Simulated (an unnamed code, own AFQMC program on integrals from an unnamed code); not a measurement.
# Be₂H₂ (singlet): quantum Monte Carlo beside coupled cluster at scale of all distances = 1.000, cc-pVDZ, part 2 of 2

unnamed code, Gaussian basis, and an in-house AFQMC program on its integrals; all values are calculated; cc-pVDZ, frozen cores. The steps go on from the part before.

**13. Phaseless AFQMC, single-determinant trial on RHF**

It reads the integrals that the CCSD(T) run on this determinant wrote.

The run is started by

```bash
afqmc ham --method phaseless --trial hf --walkers 160 --populations 1 --least-time 40 --time-step 0.005 --steps-per-block 20 --equilibration-blocks 112 --max-blocks 600 --target-error 0.00087 --factor-cut 1e-05 --seed 4421 --taylor-order 6
```

The program printed:

```text
orbitals 36  electrons 3 3  factors 270 of 344
reference energy -30.38205211 Eh
CCSD correlation -0.10665331 Eh in 10 cycles, weight of the determinant in the CISD state 0.9165
energy of the start -30.382052 Eh
 block  time / (1/Eh)  mean weight  energy / Eh
     1     0.100  1.0004  -30.398039
     2     0.200  0.9996  -30.411620
     3     0.300  0.9995  -30.422975
     4     0.400  0.9999  -30.429974
     5     0.500  1.0008  -30.436962
     6     0.600  1.0003  -30.442838
     7     0.700  1.0000  -30.447808
     8     0.800  0.9999  -30.451048
     9     0.900  0.9997  -30.455953
    10     1.000  1.0008  -30.459976
    18     1.800  0.9998  -30.476363
    35     3.500  1.0003  -30.483065
    52     5.200  1.0000  -30.476701
    69     6.900  0.9996  -30.503730
    86     8.600  1.0003  -30.485840
   103    10.300  1.0004  -30.496623
   120    12.000  0.9985  -30.511609
   137    13.700  1.0001  -30.494154
   154    15.400  0.9997  -30.493700
   171    17.100  1.0000  -30.490111
   188    18.800  0.9989  -30.489303
   205    20.500  1.0012  -30.504091
   222    22.200  1.0002  -30.482614
   239    23.900  0.9996  -30.492086
   256    25.600  1.0003  -30.483694
   273    27.300  0.9996  -30.476300
   290    29.000  1.0005  -30.492239
   307    30.700  1.0003  -30.503393
   324    32.400  0.9996  -30.497270
   341    34.100  1.0005  -30.484341
   358    35.800  1.0002  -30.495998
   375    37.500  0.9993  -30.489780
   392    39.200  0.9997  -30.503116
   409    40.900  0.9996  -30.485831
   426    42.600  0.9992  -30.505762
   443    44.300  0.9999  -30.480020
   460    46.000  0.9994  -30.490668
   477    47.700  0.9998  -30.498571
   494    49.400  1.0010  -30.484932
   511    51.100  0.9993  -30.487036
   528    52.800  0.9999  -30.491763
   545    54.500  1.0004  -30.494121
   562    56.200  0.9993  -30.491649
   579    57.900  0.9999  -30.491433
   596    59.600  1.0001  -30.479952
   613    61.300  1.0001  -30.484769
   630    63.000  0.9994  -30.491213
   647    64.700  1.0003  -30.497195
   664    66.400  0.9989  -30.500913
   681    68.100  1.0006  -30.487506
   698    69.800  1.0009  -30.494899
blocks merged  error / Eh  count
     1  0.000383  600
     2  0.000507  300
     4  0.000672  150
     8  0.000872  75
    16  0.001030  37
    32  0.001284  18
    64  0.001281  9
energy -30.492745 +/- 0.001284 Eh
```

Energy -829.7499 ± 0.0349 eV. Caveats: constraint bias not in the error.

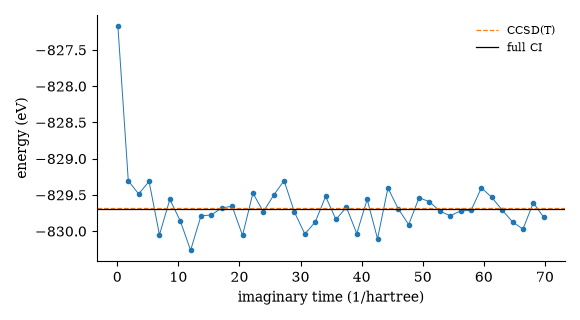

Block energies along the walk.

**14. Free-projection AFQMC, CISD trial on RHF**

It reads the integrals that the CCSD(T) run on this determinant wrote.

The run is started by

```bash
afqmc ham --method free --trial cisd --walkers 80 --time-step 0.03 --max-blocks 80 --target-error 0.00029 --factor-cut 1e-05 --seed 6138 --times 0,0.3,0.6,1.2,1.8,2.4,3.6,4.8,6 --taylor-order 8
```

The program printed:

```text
orbitals 36  electrons 3 3  factors 270 of 344
reference energy -30.38205211 Eh
CCSD correlation -0.10665331 Eh in 10 cycles, weight of the determinant in the CISD state 0.9165
repeat  energy at the last time / Eh  error
    10  -30.489726  0.000234
    20  -30.490284  0.000269
    30  -30.490322  0.000200
time / (1/Eh)  energy / Eh  error  mean overlap
  0.00  -30.488568  0.000082  1.0889
  0.30  -30.489352  0.000079  1.0916
  0.60  -30.489793  0.000079  1.0788
  1.20  -30.490199  0.000104  1.0837
  1.80  -30.490211  0.000103  1.0986
  2.40  -30.490569  0.000109  1.0862
  3.60  -30.490675  0.000151  1.0794
  4.80  -30.490678  0.000200  1.0734
  6.00  -30.490369  0.000198  1.1198
energy -30.490369 +/- 0.000198 Eh
```

Hardware: 1 thread of Arm Neoverse V2, shared host.

Energy -829.6852 ± 0.0054 eV. Caveats: remainder of the start not in the error.

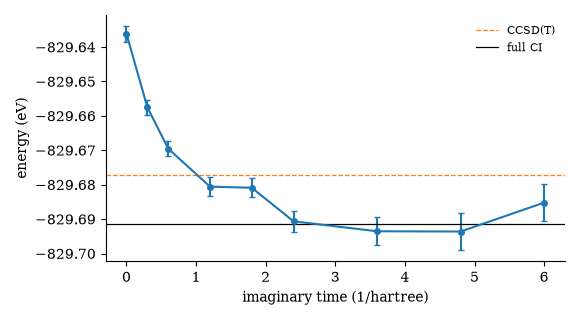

Energy against projection time, with error bars.

**15. UHF**

The input, in.yaml:

```yaml
crystal:
  periodic: [false, false, false]
  atoms:
    - {symbol: Be, position_ang: [0.000000, 0.000000, 1.052730]}
    - {symbol: Be, position_ang: [0.000000, 0.000000, -1.052730]}
    - {symbol: H, position_ang: [0.000000, 0.000000, 2.400248]}
    - {symbol: H, position_ang: [0.000000, 0.000000, -2.400248]}
basis:
  gaussian: {orbitals: cc-pVDZ}
magnetization: {spin_polarized: true, initial_magnetization: 0}
hamiltonian: {xc: hf}
output: {orbitals: {seedname: orbitals}}
```

The run is started by

```bash
dft run in.yaml --threads 1 --pin off --events-out ev --progress --plain --max-ram 1382MiB
```

The program printed:

```text
Functional definition: HF
  name "HF"
  cite "Fock, Z. Phys. 61, 126 (1930) doi:10.1007/BF01340294"
  parent pbe
  exchange = exact_x
  correlation = 0
428 factors; their error is unknown
mean field evaluation 1: about -825.9255 eV, gradient 7.4e0 eV
mean field evaluation 2: about -826.6859 eV, gradient 2.1e0 eV
mean field evaluation 4: about -826.7534 eV, gradient 2.1e-1 eV
mean field evaluation 8: about -826.7378 eV, gradient 1.8e-5 eV
mean field evaluation 16: about -826.4839 eV, gradient 1.5e0 eV
mean field evaluation 32: about -825.5761 eV, gradient 4.6e0 eV
mean field -826.73781618 eV, -30.3820543616 hartree, gradient 1.1e-5 eV, S^2 0.000000; 0 other end points of the search recorded, 0 dependent functions left out
reference -826.73781618 eV, -30.3820543616 hartree; 5, 5 occupied and 33, 33 virtual orbitals, 428 factors
Total energy: -826.73781618 eV, -30.3820543616 hartree
```

It took 0.15 s on 1 thread of Arm Neoverse V2, shared host.

From the report: ⟨S²⟩ of the determinant 0.000 (pure singlet: 0.00).

**16. All levels side by side**

On the RHF determinant, counted from full CI (exact for this spin and basis):

| level | energy (eV) | from full CI (meV) | statistical error (meV) |
| --- | --- | --- | --- |
| HF | -826.7378 | +2953.8 |  |
| MP2 | -828.8749 | +816.6 |  |
| CCSD | -829.6399 | +51.6 |  |
| CCSD(T) | -829.6772 | +14.3 |  |
| CCSDT(Q) | -829.6911 | +0.4 |  |
| full CI | -829.6915 | 0.0 |  |
| Phaseless AFQMC, single-determinant trial, step 0.005, 160 walkers | -829.7499 | -58.3 | 34.9 |
| Free-projection AFQMC, CISD trial, step 0.03, 80 walkers | -829.6852 | +6.3 | 5.4 |

The functionals' totals stand on their own zeros and serve differences with other points: PBE -830.923 eV; r2SCAN -832.261 eV; PBE0 -831.467 eV; B3LYP -833.677 eV; wB97M-V -832.278 eV; B2PLYP -831.939 eV.

**17. Results**

What follows sums up all 2 parts.

```
                                                     quantity             value
                                  CCSD(T) on RHF from full CI         +14.3 meV
Phaseless AFQMC, single-determinant trial on RHF from full CI  -58.3 ± 34.9 meV
        Free-projection AFQMC, CISD trial on RHF from full CI    +6.3 ± 5.4 meV
```

**Reading.** Free projection has no constraint; at the last time it gives +6.3 ± 5.4 meV. Error bars are statistical and leave out the constraint, the time step and what remains of the start.
